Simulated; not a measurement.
# How Ba₂ZnP₂ absorbs light

Ba₂ZnP₂ (space group Ibam, No. 72); a = 6.756 Å, b = 13.108 Å and c = 6.385 Å. The program computed the response with r²SCAN, from independent transitions between the bands, on a mesh of 6 × 6 × 6 k-points, with Gaussian lines of 0.25 eV full width. The curve follows from the dielectric function for the field along the crystal's 6.38 Å period.

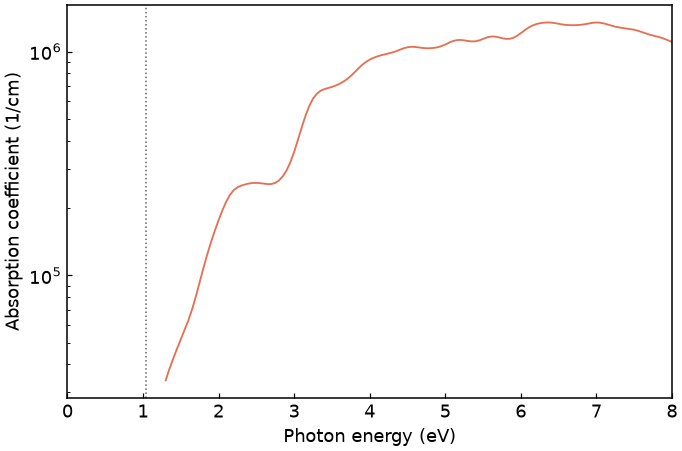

The dotted line marks the smallest vertical gap on the mesh, 1.04 eV. The absorption curve is drawn from 1.3 eV on, since nearer the gap the width of the lines shapes it. At 2.5 eV the coefficient is 260000 per cm, so the intensity falls to 1/e within 38.6 nm.

Small bumps, above all near the onset, can be left over from the k-mesh. The attraction between electron and hole is left out; it would move strength to lower energies. Local fields are left out too. Since r²SCAN tends to underestimate gaps, a measured spectrum probably starts at higher energy, and what the run absorbs below the true gap is an error of the functional.

Measured cost: 4.7 min on 4 threads of Intel Xeon 6975P-C (Granite Rapids), shared host (SCF and optical response, r2SCAN, Ba2ZnP2, 10 atoms, k-mesh 5×5×5, cutoff 500 eV, dense mesh 6×6×6).
